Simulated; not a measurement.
# CH₆BFN₂: one molecule under many settings, part 2 of 2

Gaussian basis; the settings change from run to run. The steps go on from the part before.

## 9. BHLYP/pcseg-2

Options: D4 dispersion, the search for lower states set to off.

The input, in.yaml:

```yaml
crystal:
  periodic: [false, false, false]
  atoms:
    - {symbol: B, position_ang: [-0.848102, 0.871941, -0.416063]}
    - {symbol: C, position_ang: [0.283262, 0.147172, 0.367651]}
    - {symbol: N, position_ang: [0.100563, -0.959067, 1.194822]}
    - {symbol: N, position_ang: [0.199872, -0.190766, -1.088344]}
    - {symbol: F, position_ang: [1.497220, 0.781342, 0.568798]}
    - {symbol: H, position_ang: [-0.634347, 1.987366, -0.787443]}
    - {symbol: H, position_ang: [-1.961678, 0.443855, -0.339274]}
    - {symbol: H, position_ang: [-0.423401, -0.730507, 2.025527]}
    - {symbol: H, position_ang: [0.968186, -1.422608, 1.436341]}
    - {symbol: H, position_ang: [0.956877, 0.157168, -1.658495]}
    - {symbol: H, position_ang: [-0.073152, -1.142895, -1.282720]}
basis:
  gaussian: {orbitals: pcseg-2}
hamiltonian: {xc: {name: BHLYP}, dispersion: d4}
scf: {lower_state_search: off}
output: {forces: true}
```

Command:

```bash
> dft run in.yaml --threads 4 --pin off --events-out ev --progress --plain --max-ram 10444MiB
```

Log:

```text
Functional definition: BHLYP
  name "BHLYP"
  cite "Becke, J. Chem. Phys. 98, 1372 (1993) doi:10.1063/1.464304"
  cite "Becke, Phys. Rev. A 38, 3098 (1988) doi:10.1103/PhysRevA.38.3098"
  cite "Lee, Yang & Parr, Phys. Rev. B 37, 785 (1988) doi:10.1103/PhysRevB.37.785"
  parameter a = 0.5
  exchange = (1 - a)*b88_x + a*exact_x
  correlation = lyp_c
these checks for a lower state are left out or cut short: stability, starts, cluster_reference, orbital_swaps, neighbouring_geometries, increment
1185 factors; their error is unknown
mean field evaluation 1: about -7500.4560 eV, gradient 5.7e1 eV
mean field evaluation 2: about -7501.5113 eV, gradient 5.3e1 eV
mean field evaluation 4: about -7506.8904 eV, gradient 2.3e0 eV
mean field evaluation 8: about -7506.8991 eV, gradient 2.6e-2 eV
mean field evaluation 16: about -7506.9258 eV, gradient 1.4e-4 eV
mean field -7506.92582070 eV, -275.8744355335 hartree, gradient 5.9e-6 eV, S^2 0.000000; 0 other end points of the search recorded, 0 dependent functions left out
the calculation of the forces begins
reference -7506.92601013 eV, -275.8744424952 hartree; 20, 20 occupied and 214, 214 virtual orbitals, 1185 factors
Total energy: -7507.12652386 eV, -275.8818112389 hartree
Atom 0 at    -0.848102     0.871941    -0.416063 Å, force    -0.100037     0.167058     0.069298 eV/Å
Atom 1 at     0.283262     0.147172     0.367651 Å, force     0.045999     0.093670    -0.192306 eV/Å
Atom 2 at     0.100563    -0.959067     1.194822 Å, force     0.240427     0.052715     0.390031 eV/Å
Atom 3 at     0.199872    -0.190766    -1.088344 Å, force     0.280460    -0.268155    -0.158101 eV/Å
Atom 4 at     1.497220     0.781342     0.568798 Å, force    -0.334647    -0.208778    -0.045617 eV/Å
Atom 5 at    -0.634347     1.987366    -0.787443 Å, force    -0.066984    -0.253730     0.083827 eV/Å
Atom 6 at    -1.961678     0.443855    -0.339274 Å, force     0.257670     0.105577    -0.011742 eV/Å
Atom 7 at    -0.423401    -0.730507     2.025527 Å, force     0.232130    -0.115904    -0.341073 eV/Å
Atom 8 at     0.968186    -1.422608     1.436341 Å, force    -0.384891     0.190328    -0.096219 eV/Å
Atom 9 at     0.956877     0.157168    -1.658495 Å, force    -0.316608    -0.172595     0.237846 eV/Å
Atom 10 at    -0.073152    -1.142895    -1.282720 Å, force     0.146482     0.409816     0.064056 eV/Å
Dipole moment:     0.256488    -0.564467    -0.108610 e Å
Checks for a lower state left out: stability, starts, cluster_reference, orbital_swaps, neighbouring_geometries, increment
```

Run time: 2.9 s. Hardware: 4 threads of Intel Xeon Platinum 8259CL at 2.50GHz, shared host; peak memory 0.57 GiB.

Largest force 0.461 eV/Å, dipole 3.02 D.

## 10. BLYP/def2-mTZVPP

Options: multiplicity 3, the search for lower states set to full.

Changes to in.yaml since step 9:

```diff
@@ -15,5 +15,5 @@
 basis:
-  gaussian: {orbitals: pcseg-2}
-hamiltonian: {xc: {name: BHLYP}, dispersion: d4}
-scf: {lower_state_search: off}
-output: {forces: true}
+  gaussian: {orbitals: def2-mTZVPP}
+magnetization: {spin_polarized: true, initial_magnetization: 2}
+hamiltonian: {xc: {name: BLYP}}
+scf: {lower_state_search: full}
```

Launched as before.

Log:

```text
Functional definition: BLYP
  name "BLYP"
  cite "Becke, Phys. Rev. A 38, 3098 (1988) doi:10.1103/PhysRevA.38.3098"
  cite "Lee, Yang & Parr, Phys. Rev. B 37, 785 (1988) doi:10.1103/PhysRevB.37.785"
  parameter beta = 0.0042
  parameter a = 0.04918
  parameter b = 0.132
  parameter c = 0.2533
  parameter d = 0.349
  exchange = b88_x(beta = beta)
  correlation = lyp_c(a = a, b = b, c = c, d = d)
1166 factors; their error is unknown
mean field evaluation 1: about -7483.9492 eV, gradient 6.2e1 eV
mean field evaluation 2: about -7431.8526 eV, gradient 1.2e2 eV
mean field evaluation 4: about -7491.4381 eV, gradient 3.9e1 eV
mean field evaluation 8: about -7501.4036 eV, gradient 4.0e0 eV
mean field evaluation 16: about -7501.4966 eV, gradient 5.1e-2 eV
mean field evaluation 32: about -7501.4966 eV, gradient 4.0e-5 eV
mean field evaluation 64: about -7501.4659 eV, gradient 1.5e0 eV
mean field evaluation 96: about -7501.3963 eV, gradient 1.2e0 eV
mean field evaluation 128: about -7483.0284 eV, gradient 5.9e1 eV
mean field evaluation 160: about -7500.8522 eV, gradient 1.3e0 eV
mean field evaluation 192: about -7501.4966 eV, gradient 8.7e-5 eV
mean field evaluation 224: about -7501.4966 eV, gradient 3.7e-3 eV
mean field evaluation 256: about -7501.4966 eV, gradient 5.0e-3 eV
mean field evaluation 288: about -7501.4966 eV, gradient 1.2e-2 eV
mean field evaluation 320: about -7501.4966 eV, gradient 2.0e-2 eV
mean field -7501.49664624 eV, -275.6749170523 hartree, gradient 8.1e-6 eV, S^2 2.001887; 17 other end points of the search recorded, 0 dependent functions left out
reference -7501.49701599 eV, -275.6749306404 hartree; 21, 19 occupied and 119, 121 virtual orbitals, 1166 factors
Total energy: -7501.49701599 eV, -275.6749306404 hartree
```

It took 17 s on 4 threads of Intel Xeon Platinum 8259CL at 2.50GHz, shared host; peak memory 0.38 GiB.

⟨S²⟩ 2.002.

## 11. The runs in one table

| level | charge | multiplicity | geometry | functions | energy (eV) | time |
| --- | --- | --- | --- | --- | --- | --- |
| BHLYP/cc-pVDZ | 0 | 1 | relaxed | 100 | -7504.414 | 1.5 s |
| wB97M-V/6-31++G** | 1 | 2 | shaken | 131 | -7494.624 | 44 s |
| BLYP/def2-TZVPD | 0 | 1 | shaken | 242 | -7506.254 | 1.6 s |
| CAM-B3LYP/STO-3G | 0 | 1 | relaxed | 31 | -7403.165 | 0.7 s |
| rPW86-PBE/def2-TZVP | 0 | 1 | shaken | 191 | -7524.185 | 5.5 s |
| RPA/def2-TZVP | 0 | 1 | relaxed | 191 | -7507.886 | 3.2 s |
| rPW86-PBE/cc-pVTZ-DK | 0 | 1 | relaxed | 234 | -7530.261 | 4.6 s |
| BHLYP/pcseg-2 | 0 | 1 | relaxed | 234 | -7507.127 | 2.9 s |
| BLYP/def2-mTZVPP | 0 | 3 | relaxed | 140 | -7501.497 | 17 s |

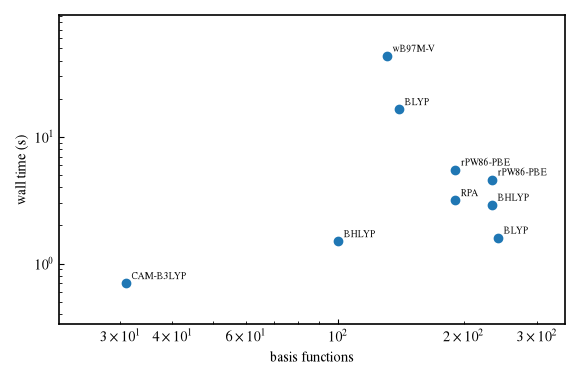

Wall time against the number of basis functions (shared host).

## 12. What came out

The summary covers parts 1 to 2.

```
                                         quantity                    value
                                             runs                        9
                                         quickest  CAM-B3LYP/STO-3G, 0.7 s
                                          slowest  wB97M-V/6-31++G**, 44 s
spread of total energies, same state and geometry                 127.1 eV
                  dipole, same state and geometry           3.02 to 3.42 D
```

wB97M-V/6-31++G** took 62 times as long as CAM-B3LYP/STO-3G. The jobs differ in tasks and options as well as level. Total energies at one charge and spin differ by 127 eV between levels, so only differences within one level mean anything. At the PBE0-D4/def2-TZVP geometry and in the same state, runs without warnings or point charges leave forces up to 2.76 eV/Å (CAM-B3LYP/STO-3G), against 13.9 eV/Å where the atoms were moved. At that geometry and state the dipole changes by 13 % between the lowest and highest value.
